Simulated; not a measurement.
Single-point calculation, with input and output: AlGaNH$_{3}$

System: AlGaNH$_{3}$.
Method: RHF-CCSD(T), frozen core/def2-TZVPP.

The geometry is a minimum found at another level. The geometry comes from this level: PBE0-D4/def2-TZVP.

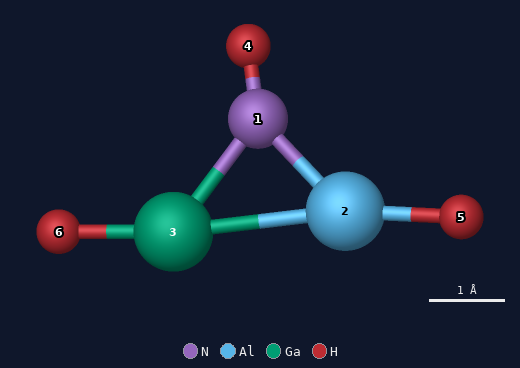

Figure 1. The structure (ball-and-stick view, seen at an oblique angle; atoms are numbered from 1 in the order of the input). Sticks mark near contacts.

Input:
```yaml
crystal:
  periodic: [false, false, false]
  atoms:
    - {symbol: N, position_ang: [-0.725125, -0.248491, -0.179543]}
    - {symbol: Al, position_ang: [0.756519, 0.175260, -1.052137]}
    - {symbol: Ga, position_ang: [0.407639, 0.219222, 1.276878]}
    - {symbol: H, position_ang: [-1.680440, -0.565948, -0.272197]}
    - {symbol: H, position_ang: [1.240668, 0.230895, -2.561430]}
    - {symbol: H, position_ang: [0.000740, 0.189072, 2.788430]}
basis:
  gaussian: {orbitals: def2-TZVPP}
correlation: {method: ccsd_t}
```

Run on 2 threads of Arm Neoverse V1, 23 GiB of memory available, shared host.

Launched with:
```bash
dft run in.yaml --threads 2 --pin off --events-out ev --progress --plain --max-ram 4352MiB
```

What the program printed:
```
Functional definition: HF
  name "HF"
  cite "Fock, Z. Phys. 61, 126 (1930) doi:10.1007/BF01340294"
  parent pbe
  exchange = exact_x
  correlation = 0
999 factors; integrals over basis functions are off by at most 1.4e-3 eV
mean field evaluation 1: about -60441.3903 eV, gradient 4.8e1 eV
mean field evaluation 2: about -60441.4854 eV, gradient 4.8e1 eV
mean field evaluation 4: about -60446.7931 eV, gradient 3.9e0 eV
mean field evaluation 8: about -60446.8952 eV, gradient 4.6e-1 eV
mean field evaluation 16: about -60446.8959 eV, gradient 2.2e-6 eV
mean field -60446.89592930 eV, -2221.3824530243 hartree, gradient 2.2e-6 eV, S^2 0.000000; 0 other end points of the search recorded, 0 dependent functions left out
15 core orbitals not correlated: weight in the atoms' cores, before any rotation towards them, 1.000 or more for the frozen orbitals, at most 0.000 for the correlated occupied ones
reference -60446.89592930 eV, -2221.3824530243 hartree; 12, 12 occupied and 136, 136 virtual orbitals, 999 factors
second order -14.01636599 eV of doubles, -0.00000000 eV of singles
cycle   1  -13.71086996 eV  change    3.1e-1 eV  update   1.2e-1
cycle   2  -14.25514101 eV  change   -5.4e-1 eV  update   3.9e-2
cycle   3  -14.36761315 eV  change   -1.1e-1 eV  update   2.0e-2
cycle   4  -14.35142337 eV  change    1.6e-2 eV  update   5.3e-3
cycle   5  -14.35238285 eV  change   -9.6e-4 eV  update   2.8e-3
cycle   6  -14.35276502 eV  change   -3.8e-4 eV  update   8.6e-4
cycle   7  -14.35246952 eV  change    3.0e-4 eV  update   3.8e-4
cycle   8  -14.35247648 eV  change   -7.0e-6 eV  update   1.1e-4
cycle   9  -14.35250581 eV  change   -2.9e-5 eV  update   3.7e-5
cycle  10  -14.35248190 eV  change    2.4e-5 eV  update   1.2e-5
```

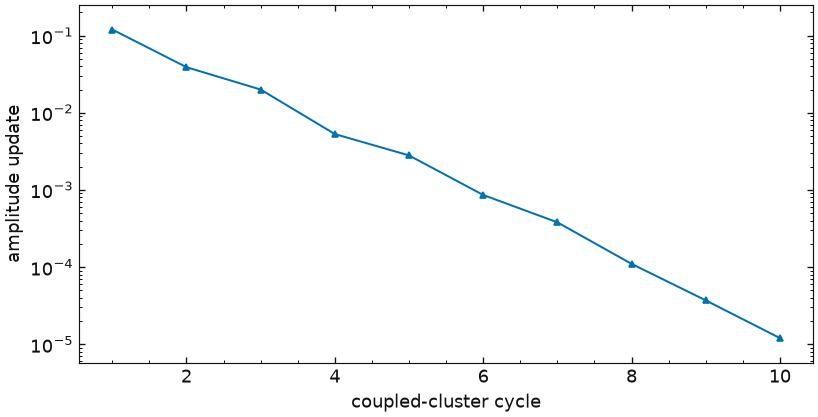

Figure 2. Convergence of the coupled-cluster equations: amplitude update against the coupled-cluster cycle. The residual falls at every step.

```
perturbative correction -0.67221027 eV, -0.0247032717 hartree
Total energy: -60461.92062148 eV, -2221.9346002775 hartree
```

Results in brief:

```tsv
quantity	value
outcome	converged
total energy	−60461.9206 eV
mean-field energy	−60446.8959 eV
CCSD correlation	−14.3525 eV
(T) correction	−0.6722 eV
T1 diagnostic	0.016
SCF solution under orbital rotations	stable
wall time	27 s (CPU time 53 s)
peak memory	1.2 GiB
```
